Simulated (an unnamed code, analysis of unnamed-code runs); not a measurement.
# S_Zn in Al2ZnS4 (Fd-3m), charge 0, part 2 of 2

One charge state (0) of a antisite in Al2ZnS4 (Fd-3m), run in a cell of 56 host atoms with 1 Zn taken out and 1 S put in.

unnamed code; plane-wave PAW DFT, PBEsol; relaxation and single points of a defect supercell.

So far: The starting structure; Relaxing the atoms, PBEsol.

**3. Levels and charges at this geometry**

Level of this step: plane-wave PAW DFT, PBEsol; single point of a neutral defect supercell on the structure relaxed with PBEsol; PAW set soft_1 (unnamed code).

The relaxed structure is kept and the sampling changed to a 2×2×2 shifted mesh. This run also reports how far each state near the gap is spread.

The sampling is now a 2×2×2 shifted mesh.

Contents of q0.point/input.yaml:

```yaml
crystal:
  checkpoint: "../q0.relax_smeared.run"
  host: checkpoint
basis:
  ecutwfc: 420
  xc_grid: 2
hamiltonian:
  xc: pbesol
  pseudopotentials: { kind: paw, paw: { folder: soft_1 }, xc_functional: pbe }
kpoints:
  mp_grid: { grid: [2, 2, 2], shift: [0.5, 0.5, 0.5] }
scf:
  occupations: { method: fermi_dirac, width: 0.01 }
  max_iter: 60
output:
  forces: true
  eigenvalues: true
  charged_corrections:
    epsilon: 6.54
    static_epsilon: 11.03
    defect_position: [0.75, 0.75, 0.25]
  eigenstates: { localisation: true }
  populations: true
  band_densities: [{ bands: [v1, v1] }, { bands: [c1, c1] }]
  write_density: true
  write_potential: true
  volumetric_format: npy
  elf: true
checkpoint:
  read: "../q0.relax_smeared.run"
  write: "../q0.point.run"
  compress: false
  write_wavefunctions: false
  write_every: 100000
```

Command:

```
$ dft run input.yaml --threads 4 --pin off --max-ram 7536MiB --backend cpu --events-out ev --progress --plain --runs-dir out
```

Numbers of over 12 decimals in the logs are rounded to 6 here.

The log of the run:

```text
[...]
crystal.checkpoint: the structure is that of <dir>, a `relax` run, at its step 9: its result, under pbesol at a charge of 0 e; 56 atoms read, 0 with a starting moment; crystal.structure_sha256 for this input is
[...]
Crystal: 56 atoms, lattice volume = 992.076 Å³
Basis set: ecut = 420 eV, 19381 PW (Γ), exchange–correlation on 144×144×144 points (8 copies of the dense FFT grid, shifted against one another)
Bands: 221, of which v1, the nominal top of the filled ones, is band 165 counted from 1 (164 counted from 0)
Symmetry: 1 space group operations
[...]
k-points: 4 of 8 (time reversal used)
[...]
Stability of the state it starts from, as read at its close in the unpolarized treatment: not read negative (Ritz values of 1 − χ₀K, real part plus size of imaginary part, from 1.1 to 1.7, by its mixing steps under no symmetry)
[...]
iter 1 solved again at ethr=1.70e-5 eV; its pass at ethr=3.10e-3 eV (dr2=5.60e-2 eV) is discarded
[...]
SCF iter   8: F=-60617.012748 eV  HF=-60617.012748 eV  |F-HF|=6.41e-8  |Δ(HF+E_count)|=   7.92e-8  Δρ=3.24e-6  dr2=6.31e-8  ethr=3.03e-11  ⟨swp⟩=17.8  Hψ=8891  notcnv=0
SCF 1 converged in 8 iterations: F = -60617.012748 eV  dr2 = 6.31e-8
[...]
SCF converged after 8 iterations
Free energy (F): -60617.012748 eV
[...]
Internal energy: -60617.012748 eV  (E = F + TS)
E sigma→0 (E₀):  -60617.012748 eV
Fermi energy:    7.504775 eV
[...]
--- Forces (eV/Å), atoms counted from 1 ---
  atom   1  Al     0.00318627     0.00375976     0.00136923
  atom   2  Al     0.03994970    -0.02435484     0.01271557
  [... 1 atom left out ...]
  atom   4  Al    -0.02180288    -0.02394925     0.00591726
  [... 2 atoms left out ...]
  atom   7  Al    -0.02342330     0.00659832    -0.02463303
  [... 6 atoms left out ...]
  atom  14  Al     0.00733030    -0.02330527    -0.02181640
  [... 5 atoms left out ...]
  atom  20  S     -0.10833146    -0.10635397    -0.10667309
  [... 7 atoms left out ...]
  atom  28  S      0.09806426     0.03242516     0.03415748
  [... 7 atoms left out ...]
  atom  36  S     -0.02696418    -0.02715492    -0.02677945
  [... 1 atom left out ...]
  atom  38  S      0.01360999    -0.01247089    -0.01236400
  [... 9 atoms left out ...]
  atom  48  S     -0.01172608    -0.01062447     0.01368291
  [... 3 atoms left out ...]
  atom  52  S      0.03014085     0.09842523     0.03476009
  [... 3 atoms left out ...]
  atom  56  S      0.03282802     0.03460760     0.09977919
  max |Σ_I F_I| component: 9.84e-6 eV/Å
--- Band table (eV) ---
[...]
[... further k-points left out ...]
--- Löwdin populations: 56 sites ---
  site symbol       q [e]
     0     Al      2.5637
     1     Al      2.5701
  [... 1 atom left out ...]
     3     Al      2.5577
  [... 2 atoms left out ...]
     6     Al      2.5577
  [... 6 atoms left out ...]
    13     Al      2.5577
  [... 5 atoms left out ...]
    19      S      5.8723
  [... 7 atoms left out ...]
    27      S      6.0962
  [... 7 atoms left out ...]
    35      S      6.3264
  [... 1 atom left out ...]
    37      S      6.4333
  [... 9 atoms left out ...]
    47      S      6.4333
  [... 3 atoms left out ...]
    51      S      6.0963
  [... 3 atoms left out ...]
    55      S      6.0975
  spilling = 0.010201 (of n_electrons = 330.000000)
--- Band densities, each state counted as filled ---
  window                                       electrons  max residual (eV)  cut levels
  bands: [v1, v1]                               2.000000             3.0e-9           0
  bands: [c1, c1]                               2.000000             4.4e-4           0
```

Wall time 93 s (4 threads of Arm Neoverse V2, shared host); peak memory 3.9 GiB; 5.8 min of CPU time.

Under PBEsol at a 2×2×2 shifted mesh the largest force component on this structure is 0.11 eV/Å, so it isn't at rest in these settings.

States next to the filling edge at the first k-point, on the run's own zero (eigenstates.tsv). The participation number counts the atoms that a state is spread over, of 56; bands count from 0.

| spin | band | energy (eV) | occupation | participation | largest share on | share |
| --- | --- | --- | --- | --- | --- | --- |
| both | 159 | 5.915 | 2.00 | 26.0 | S36 | 0.09 |
| both | 160 | 5.919 | 2.00 | 35.9 | S31 | 0.04 |
| both | 161 | 6.015 | 2.00 | 11.1 | S20 | 0.15 |
| both | 162 | 6.050 | 2.00 | 37.6 | S36 | 0.05 |
| both | 163 | 6.050 | 2.00 | 37.6 | S36 | 0.05 |
| both | 164 | 6.739 | 2.00 | 6.8 | S20 | 0.29 |
| both | 165 | 8.373 | 0.00 | 7.0 | S20 | 0.31 |
| both | 166 | 8.377 | 0.00 | 7.0 | S20 | 0.31 |
| both | 167 | 9.164 | 0.00 | 40.1 | Al9 | 0.05 |
| both | 168 | 9.297 | 0.00 | 44.2 | Al4 | 0.05 |
| both | 169 | 9.298 | 0.00 | 44.2 | Al14 | 0.04 |

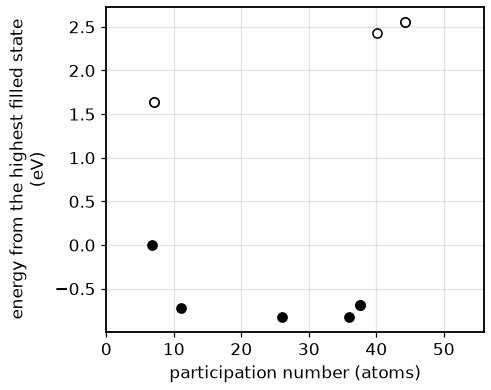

States next to the filling edge at the first k-point: energy against spread. Filled marks are occupied, open marks empty.

Under PBEsol at the first k-point of a 2×2×2 shifted mesh, the highest filled state is spread over 7 of 56 atoms, and the lowest empty one, 1.63 eV above it, is spread over 7 of 56 atoms.

Valence electrons by atom (Löwdin), nearest atoms first, with the excess over far atoms of the same element, which can also hold differences between inequivalent host sites (the log counts sites from 0):

| atom | distance from the centre (Å) | electrons | excess |
| --- | --- | --- | --- |
| S20 | 0.72 | 5.872 | -0.563 |
| S36 | 2.39 | 6.326 | -0.108 |
| S52 | 2.41 | 6.096 | -0.339 |
| S28 | 2.41 | 6.096 | -0.339 |
| S56 | 2.41 | 6.097 | -0.337 |
| Al7 | 4.12 | 2.558 | -0.007 |
| Al14 | 4.12 | 2.558 | -0.007 |
| Al4 | 4.13 | 2.558 | -0.007 |

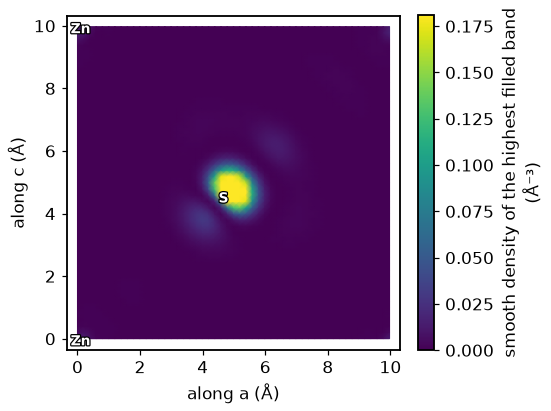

Smooth density of the highest filled band in the ac plane at fractional y = 0.750, through the centre, with atoms of Zn and S within 0.45 Å of it.

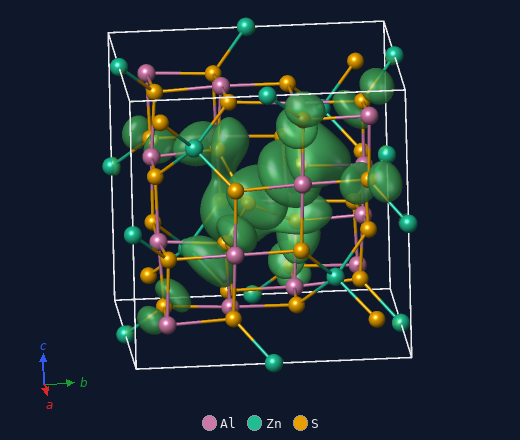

Surface of smooth density of the highest filled band = 0.0066 Å⁻³, which holds about 70 % of the integral of its size.

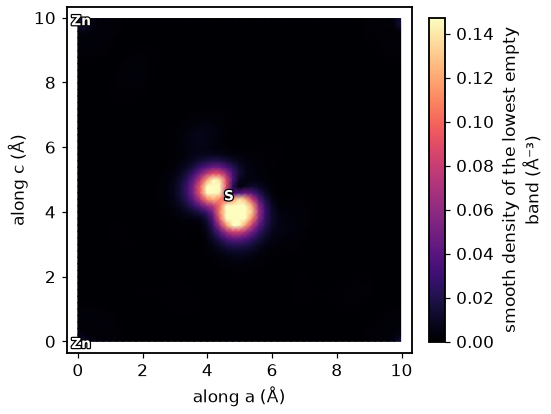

Smooth density of the lowest empty band in the ac plane at fractional y = 0.750, through the centre, with atoms of Zn and S within 0.45 Å of it.

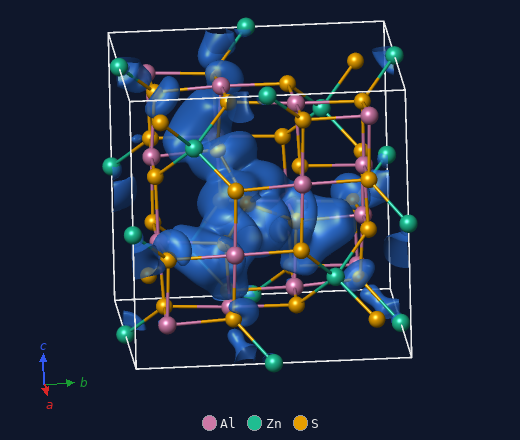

Surface of smooth density of the lowest empty band = 0.0052 Å⁻³, which holds about 70 % of the integral of its size.

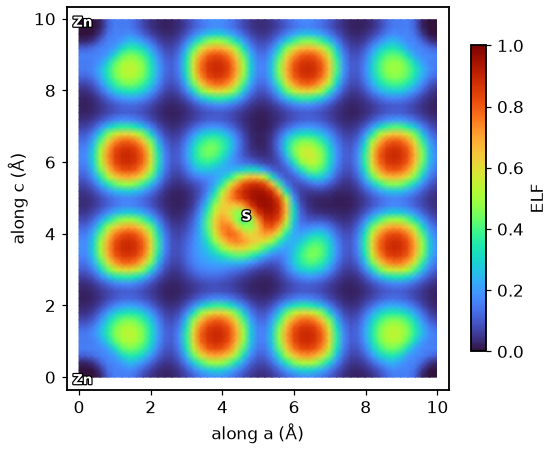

ELF in the ac plane at fractional y = 0.750, through the centre, with atoms of Zn and S within 0.45 Å of it. It is the smooth field of the valence electrons, not physical close to the nuclei.

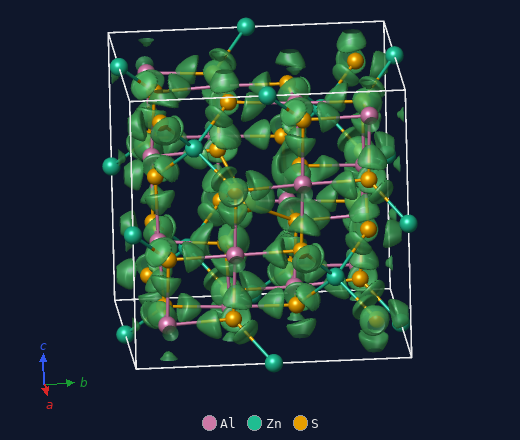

Surface of ELF = 0.85.

**4. What came out**

| Item | Value |
| --- | --- |
| charge | 0 |
| total moment | none, the run has no spin polarisation |
| energy gained in the first finished relaxation of this state as set up | 2.52 eV, from the randomly displaced start |
| largest displacement from the ideal sites | 0.72 Å |
| neighbours of S20 | S 2.27, S 2.27, S 2.27, S 3.11, S 3.54, S 3.54, S 3.55, Zn 3.58 Å |
| move of S20 off its site | 0.72 Å |
| highest filled state at the first k-point | spread over 7 of 56 atoms |
| lowest empty state at the first k-point | 1.63 eV above it, spread over 7 of 56 atoms |

What this shows: At charge 0 the cell relaxes by 2.52 eV from its start (a figure that depends in part on that start) in its first finished relaxation; after the last one (PBEsol) atoms stand up to 0.72 Å from the ideal sites; at the first k-point the highest filled state is spread over 7 of 56 atoms and the lowest empty one lies 1.63 eV above it. place-levels (PBEsol) holds charge 0 at 0 μB, and puts (+1/0) at 0.26 eV above the valence top, with a gap of 2.37 eV. The energy fell by 2.518 eV from the randomly displaced start; against the sites as typed, S20 ends farthest off, by 0.72 Å, once the mean shift is taken out. S20 ends 0.72 Å from where it was put, so the defect's name tells the start alone. Keep in mind: PBEsol makes the gap too small and tends to spread out bound carriers; force components of up to 0.11 eV/Å remain in a run at the final settings.

[Logs are printed without paths, hosts, clocks, repeated set-up lines and the standing remarks that a program may print on its own settings, such as how far it seeks lower states.]

[Hosts, paths, dates, database ids (printed as entryN), source tags and the programs' standing remarks are cut or masked in the printed files.]

[A defect's name tells the site on which it was built; relaxed atoms can leave that site.]

[For some hosts the program warned that the k-mesh of the response run may be too coarse for force constants and the static dielectric constant; such warnings are not shown here.]
